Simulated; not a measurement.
**From HSE06 to G0W0: WO3 (P4/nmm)**

Aim: the quasiparticle gap of WO3 (P4/nmm), starting from HSE06.

Program: the unnamed code. Level of theory: HSE06, then G0W0 on it, plane waves, PAW. Results are calculated unless marked as measured.

The database entry behind the starting cell lists a temperature of 1200 K, so it need not match the best structure at ambient conditions.

## Step 1: Set-up

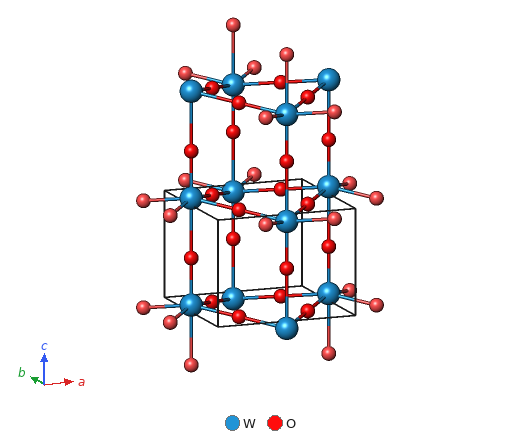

The starting structure, seen slightly off an axis (tungsten blue, oxygen red). 1×1×2 cells are drawn. Some periodic images of atoms are drawn too.

The cell and positions come from the Crystallography Open Database and are kept as given unless a step says otherwise. Spin-orbit coupling is left out unless a step names it. The default PAW set here is soft_2. Its files were made with PBE.

## Step 2: The starting point: HSE06

HSE06 mixes in a quarter of exact exchange at short range.

This step: DFT, HSE06, plane waves, PAW.

input.yaml reads:

```yaml
crystal:
  lattice:
    - [5.3031, 0.0, 0.0]
    - [0.0, 5.3031, 0.0]
    - [0.0, 0.0, 3.9348]
  atoms:
    - { symbol: W, position: [0.5, 0.0, 0.9336] }
    - { symbol: W, position: [0.0, 0.5, 0.0664] }
    - { symbol: O, position: [0.25, 0.75, 0.0] }
    - { symbol: O, position: [0.75, 0.75, 0.0] }
    - { symbol: O, position: [0.75, 0.25, 0.0] }
    - { symbol: O, position: [0.25, 0.25, 0.0] }
    - { symbol: O, position: [0.5, 0.0, 0.494] }
    - { symbol: O, position: [0.0, 0.5, 0.506] }
kpoints:
  mp_grid: { grid: [4, 4, 4] }
  band_path:
    path:
      - [0.0, 0.0, 0.0]
      - [0.0, 0.5, 0.0]
      - [0.5, 0.5, 0.0]
      - [0.0, 0.0, 0.5]
      - [0.0, 0.5, 0.5]
      - [0.5, 0.5, 0.5]
    npoints: 1
hamiltonian:
  xc: hse06
scf:
  occupations: { method: fixed }
  n_extra_bands: 6
output:
  eigenvalues: true
```

Command:

```
dft run input.yaml --threads 3 --pin off --max-ram 64512MiB --backend cuda --events-out ev --progress --plain --runs-dir out --devices 1 --max-vram 24GiB  # rebuilt from the run's record
```

Numbers of over 12 decimals in the logs are rounded to 6 here.

The log of the run:

```text
scf.n_extra_bands = 6 over 32 filled bands (N_el = 64.0): the run solves 38 bands
GPUs: using 1 of 1 available (devices: 1).
Engine: dft, x86_64-unknown-linux-gnu
Pseudopotentials: kind: paw
Pseudopotential: W, paw, valence charge 14, recommended cutoff 420 eV (normal), W.paw
Pseudopotential: O, paw, valence charge 6, recommended cutoff 420 eV (normal), O.paw
Functional definition: HSE06
  parameter a = 0.25
  parameter omega = 0.11/bohr
  exchange = pbe_x - a*pbe_x_sr(omega) + a*exact_x_sr(omega)
  correlation = pbe_c
davidson cushion auto → on  (no smearing: the cushion is to keep the highest requested band from converging to the state above it; pin scf.eigensolver.cushion to override)
device memory: the entry about to start is reckoned to put 1.5 GiB on a device that reports 67.6 GiB free (of which the cap on the GPU budget leaves the run 24.0 GiB)
GPU FFT provider: cuFFT
GPU libraries: cuBLAS 13.8.1, cuFFT 12.4.0, cuSOLVER 12.3.2
Crystal: 8 atoms, lattice volume = 110.658 Å³
Basis set: ecut = 420 eV, 2141 PW (Γ)
Bands: 38, of which v1, the nominal top of the filled ones, is band 32 counted from 1 (31 counted from 0)
Symmetry: 16 space group operations
Space group: P4/nmm (ITA 129), of the structure as read, at distance tolerance 4.8e-5 Å
k-points: 18 of 64
Non-local potential: W, projectors of the file, l = 0: 3, l = 1: 2, l = 2: 2, l = 3: 1
Non-local potential: O, projectors of the file, l = 0: 2, l = 1: 2, l = 2: 1
PAW form: soft (Blöchl's): semilocal exchange-correlation on the pseudo side does not see the compensation charge
PAW frozen core: W, regenerated for the run's functional, and the local potential with it (the file was generated under x = pbe(κ = 0.804, μ = 0.219515), c = pbe(β = 0.066725))
PAW frozen core: O, regenerated for the run's functional, and the local potential with it (the file was generated under x = pbe(κ = 0.804, μ = 0.219515), c = pbe(β = 0.066725))
PAW one-centre angular grid: W, 590 points (default); XC on 64 Gauss nodes
PAW one-centre angular grid: O, 110 points (default); XC on 96 Gauss nodes
Initial density: superposition of atomic densities (neutral atoms: chi_scale 0, normalization atom), corrected by the library's trained network
Initial wavefunctions: pseudopotential atomic-orbital guess
GPU buffer pool allocated for 34992 grid points (all kernels)
GPU transforms: local potential and band sums: pruned to the plane-wave sphere, on 36×36×27
Functional: x = pbe(κ = 0.804, μ = 0.219515), c = pbe(β = 0.066725), warm-up for x = pbe(κ = 0.804, μ = 0.219515) + 0.25 (exact − pbe) at short range (hse, ω = 0.207870 Å⁻¹), c = pbe(β = 0.066725); HSE06 as pw.x's `hse` composes it (authors' and Libxc's form: `xc: wpbeh`)
SCF iter   1: F=—  HF=-24176.694537 eV  |F-HF|=—  |Δ(HF+E_count)|=         —  Δρ=5.79e-3  dr2=4.23e-2  ethr=1.77e-3  ⟨swp⟩=5.8  Hψ=3022  notcnv=0
preconditioner: auto → none  [insulator: Δε(μ)=0.766 eV  Ē_g=10.844 eV  n_scr=30 (ndim 8)  ℏωp=24.5 eV  f_vac=0.199]
SCF iter   2: F=—  HF=-24176.699693 eV  |F-HF|=—  |Δ(HF+E_count)|=   5.16e-3  Δρ=6.69e-3  dr2=5.27e-2  ethr=6.61e-5  ⟨swp⟩=4.0  Hψ=2143  notcnv=0
iter 3 solved again at ethr=1.32e-6 eV; its pass at ethr=6.61e-5 eV (dr2=8.47e-4 eV) is discarded
SCF iter   3: F=—  HF=-24176.689330 eV  |F-HF|=—  |Δ(HF+E_count)|=   1.04e-2  Δρ=1.12e-3  dr2=8.99e-4  ethr=1.32e-6  ⟨swp⟩=3.2  Hψ=3401  notcnv=0
SCF iter   4: F=—  HF=-24176.689499 eV  |F-HF|=—  |Δ(HF+E_count)|=   1.69e-4  Δρ=7.92e-4  dr2=5.60e-4  ethr=1.32e-6  ⟨swp⟩=3.0  Hψ=1783  notcnv=0
SCF iter   5: F=-24176.689420 eV  HF=-24176.689423 eV  |F-HF|=2.97e-6  |Δ(HF+E_count)|=   7.58e-5  Δρ=2.13e-4  dr2=2.89e-5  ethr=8.75e-7  ⟨swp⟩=3.0  Hψ=1652  notcnv=0
SCF 1 stopped early in 5 iterations: F = -24176.689420 eV  dr2 = 2.89e-5
  greatest PAW one-centre occupation: 0.999 electrons in one spin orbital (limit 2), on the W atom at site 1 (counted from 0), in its partial waves of l = 0
device memory: the entry about to start is reckoned to put 2.0 GiB on a device that reports 67.7 GiB free (of which the cap on the GPU budget leaves the run 24.0 GiB)
GPU FFT provider: cuFFT
GPU libraries: cuBLAS 13.8.1, cuFFT 12.4.0, cuSOLVER 12.3.2
Initial density: handed on by an earlier stage of this run
Initial wavefunctions: those handed on with the density
GPU buffer pool allocated for 34992 grid points (all kernels)
GPU transforms: local potential and band sums: pruned to the plane-wave sphere, on 36×36×27
Functional: x = pbe(κ = 0.804, μ = 0.219515) + 0.25 (exact − pbe) at short range (hse, ω = 0.207870 Å⁻¹), c = pbe(β = 0.066725); HSE06 as pw.x's `hse` composes it (authors' and Libxc's form: `xc: wpbeh`)
Exchange kernel: α = 0.2500, screened, ω = 0.2079 Å⁻¹, Wigner–Seitz truncation, v(0) = 1041.7776 eV·Å³, q-mesh 4×4×4, nearest image of the exchange supercell L = 15.74 Å, pair-density grid 30×30×24, without the augmentation charges, whose exchange is taken in its separable form by FFT convolution over the k-point mesh (sized by the pseudopotential files, 36×36×27 at the most), smooth part of the exact exchange by density-matrix convolution in up to 3.17 GiB of GPU memory as planned if the GPU has room (build and FFT work areas not counted)
Frozen-core exchange: fock
SCF iter   1: F=—  HF=-24176.576979 eV  |F-HF|=—  |Δ(HF+E_count)|=         —  Δρ=1.67e-2  dr2=4.98e-1  ethr=4.51e-7  ⟨swp⟩=6.4  Hψ=3769  notcnv=0
preconditioner: auto → none  [insulator: Δε(μ)=2.162 eV  Ē_g=13.050 eV  n_scr=30 (ndim 8)  ℏωp=24.5 eV  f_vac=0.201]
SCF iter   2: F=—  HF=-24176.491909 eV  |F-HF|=—  |Δ(HF+E_count)|=   8.51e-2  Δρ=1.54e-2  dr2=2.60e-1  ethr=4.51e-7  ⟨swp⟩=6.2  Hψ=3565  notcnv=0
SCF iter   3: F=—  HF=-24176.436841 eV  |F-HF|=—  |Δ(HF+E_count)|=   5.51e-2  Δρ=3.11e-3  dr2=1.14e-2  ethr=4.51e-7  ⟨swp⟩=5.0  Hψ=3198  notcnv=0
SCF iter   4: F=—  HF=-24176.467540 eV  |F-HF|=—  |Δ(HF+E_count)|=   3.07e-2  Δρ=2.57e-3  dr2=8.51e-3  ethr=4.51e-7  ⟨swp⟩=4.0  Hψ=2719  notcnv=0
SCF iter   5: F=—  HF=-24176.465329 eV  |F-HF|=—  |Δ(HF+E_count)|=   2.21e-3  Δρ=7.32e-4  dr2=4.05e-4  ethr=4.51e-7  ⟨swp⟩=4.1  Hψ=2491  notcnv=0
SCF iter   6: F=—  HF=-24176.465594 eV  |F-HF|=—  |Δ(HF+E_count)|=   2.66e-4  Δρ=4.63e-4  dr2=1.31e-4  ethr=4.51e-7  ⟨swp⟩=3.4  Hψ=1865  notcnv=0
SCF iter   7: F=-24176.465556 eV  HF=-24176.465563 eV  |F-HF|=7.29e-6  |Δ(HF+E_count)|=   3.11e-5  Δρ=1.45e-4  dr2=1.66e-5  ethr=1.97e-7  ⟨swp⟩=2.0  Hψ=1512  notcnv=0
SCF 2 stopped early in 7 iterations: F = -24176.465556 eV  dr2 = 1.66e-5
hybrid outer 1: dexx = +3.442e-2 eV, tail = 9.02e-5 eV
GPU FFT provider: cuFFT
GPU libraries: cuBLAS 13.8.1, cuFFT 12.4.0, cuSOLVER 12.3.2
GPU buffer pool allocated for 34992 grid points (all kernels)
GPU transforms: local potential and band sums: pruned to the plane-wave sphere, on 36×36×27
Exchange kernel: α = 0.2500, screened, ω = 0.2079 Å⁻¹, Wigner–Seitz truncation, v(0) = 1041.7776 eV·Å³, q-mesh 4×4×4, nearest image of the exchange supercell L = 15.74 Å, pair-density grid 30×30×24, without the augmentation charges, whose exchange is taken in its separable form by FFT convolution over the k-point mesh (sized by the pseudopotential files, 36×36×27 at the most), smooth part of the exact exchange by density-matrix convolution in up to 3.17 GiB of GPU memory as planned if the GPU has room (build and FFT work areas not counted)
Frozen-core exchange: fock
SCF iter   1: F=—  HF=-24176.465122 eV  |F-HF|=—  |Δ(HF+E_count)|=         —  Δρ=1.30e-4  dr2=1.79e-5  ethr=7.04e-7  ⟨swp⟩=2.4  Hψ=1526  notcnv=0
preconditioner: auto → none  [insulator: Δε(μ)=1.750 eV  Ē_g=12.780 eV  n_scr=30 (ndim 8)  ℏωp=24.5 eV  f_vac=0.204]
iter 2 solved again at ethr=5.32e-10 eV; its pass at ethr=2.42e-8 eV (dr2=3.40e-7 eV) is discarded
SCF iter   2: F=—  HF=-24176.465119 eV  |F-HF|=—  |Δ(HF+E_count)|=   3.29e-6  Δρ=3.31e-5  dr2=6.24e-7  ethr=5.32e-10  ⟨swp⟩=3.0  Hψ=3482  notcnv=0
SCF iter   3: F=—  HF=-24176.465120 eV  |F-HF|=—  |Δ(HF+E_count)|=   1.19e-6  Δρ=1.29e-5  dr2=1.68e-7  ethr=5.32e-10  ⟨swp⟩=4.1  Hψ=2162  notcnv=0
SCF iter   4: F=-24176.465120 eV  HF=-24176.465120 eV  |F-HF|=2.19e-9  |Δ(HF+E_count)|=   3.79e-8  Δρ=2.07e-6  dr2=7.18e-9  ethr=2.06e-10  ⟨swp⟩=3.0  Hψ=1630  notcnv=0
SCF 3 converged in 4 iterations: F = -24176.465120 eV  dr2 = 7.18e-9
hybrid outer 2: dexx = +1.331e-6 eV, tail = 3.33e-8 eV, Δε = 3.77e-3 eV (about 9.67e-5 eV left of the loop's levels)
the search or the solves at the SCF's close seem to have found levels that the self-consistency loop had missed (the run counts 1). By its estimate they hold under 1e-12 electrons; where the run keeps them, the occupations were computed again with them
device memory: the entry about to start is reckoned to put 0.6 GiB on a device that reports 67.0 GiB free (of which the cap on the GPU budget leaves the run 24.0 GiB)
NSCF: frozen V_eff on 6 k-points
hybrid SCF converged: 2 outer / 11 inner (+5 warm-up), last move |dexx| = 1.33e-6 eV, tail = 3.33e-8 eV
Stability not checked: this state was not tested for a lower state beside it, because the functional holds exact exchange (a hybrid, or Hartree-Fock), whose exchange loop this test does not read (fock_operator; see scf.lower_state_search)
Free energy (F): -24176.465120 eV
Frozen-core exchange: fock
Harris-Foulkes:  -24176.465120 eV  (|F-HF|=2.19e-9)
Internal energy: -24176.465120 eV  (E = F + TS)
E sigma→0 (E₀):  -24176.465120 eV
Fermi energy:    5.151097 eV
--- Per-component energies (eV) ---
  E_band       = -838.432955
  E_kinetic    = 1944.609948
  E_local      = -5444.692993  (includes V_loc(G=0)·N_el)
  E_nonlocal   = 277.109241
  E_hartree    = 2005.195577
  E_xc         = -774.434761
  E_vxc        = -820.946952  (∫ρ·V_xc dr)
  E_exx        = -196.204325  (= α·E_x^exact, valence–valence)
  E_paw        = -18070.342688  (= ΣΔE_a)
  E_vpaw       = -412.508162  (= ΣTr[D̂ρ^β])
  E_aug_tail   = 0.014664  (compensation charges beyond the density's cutoff)
  E_ewald      = -3911.714148
  E_core_change = -6.005636  (= ΣΔE_core)
  E_smearing   = -0.000000  (= −TS)
  E_closure    = -0.000000  (closes the sum)
  Σ components = -24176.465120   (vs F -24176.465120, Δ=3.64e-12)
--- Band table (eV; the first three rows and the last of 18) ---
  k-point 0: bands = [... 28 lower, 3.7971, 3.9482, 3.9482, 5.1437, 6.8996, 7.9728, 7.9728, 11.4603, ... 2 higher]
  k-point 1: bands = [... 28 lower, 3.9023, 4.0880, 4.0880, 5.1477, 6.9087, 9.2508, 9.2508, 11.9831, ... 2 higher]
  k-point 2: bands = [... 28 lower, 3.9322, 4.7444, 4.7444, 5.1511, 6.9169, 10.4538, 10.4538, 12.0945, ... 2 higher]
  k-point 17: bands = [... 28 lower, 3.1302, 3.1302, 4.7092, 4.7092, 10.4862, 10.4862, 10.6933, 10.6933, ... 2 higher]
```

The job ended after 22 s (1 × NVIDIA H100 80GB HBM3 (shared by 3 runs) with 3 threads of AMD EPYC 7R13 (Zen 3), shared host; peak memory 1.5 GiB).

Numbers from this step:

| Property | Result |
| --- | --- |
| gap | 1.749 eV |
| valence top at | Z |
| conduction bottom at | Γ |
| least direct gap | 1.756 eV |
| exact-exchange fraction | 0.25 |

Over mesh and listed points the gap is 1.749 eV, from k = (0.000, 0.000, 0.500) to k = Γ. The least direct gap found is 1.756 eV, at k = Γ.

(Part 1 of 2 ends here.)

[Paths, hosts, dates, memory and timing lines, banners, echoed tables and standing remarks are left out of the program output.]

[Logs are printed without paths, hosts, clocks, repeated set-up lines and the standing remarks that a program may print on its own settings, such as how far it seeks lower states.]

[Runs of the session that timed out or met a known fault of the program may be left out.]

[Cells called generated may have been cut or substituted from an entry of the Crystallography Open Database or the Materials Project.]

[Hosts, paths, dates, database ids (printed as entryN), source tags and the programs' standing remarks are cut or masked in the printed files.]

[Where an RPA ε∞ is given, it is that of the G0W0 mesh and is not shown converged in it. Names of k-points follow the symmetry that the program found, which can be lower than the space group named. Band edges on a path are those of the sampled points; other points can move an edge, and change direct to indirect where valleys lie close.]

[Hybrid gaps are those of their k-mesh and are not shown converged in it.]
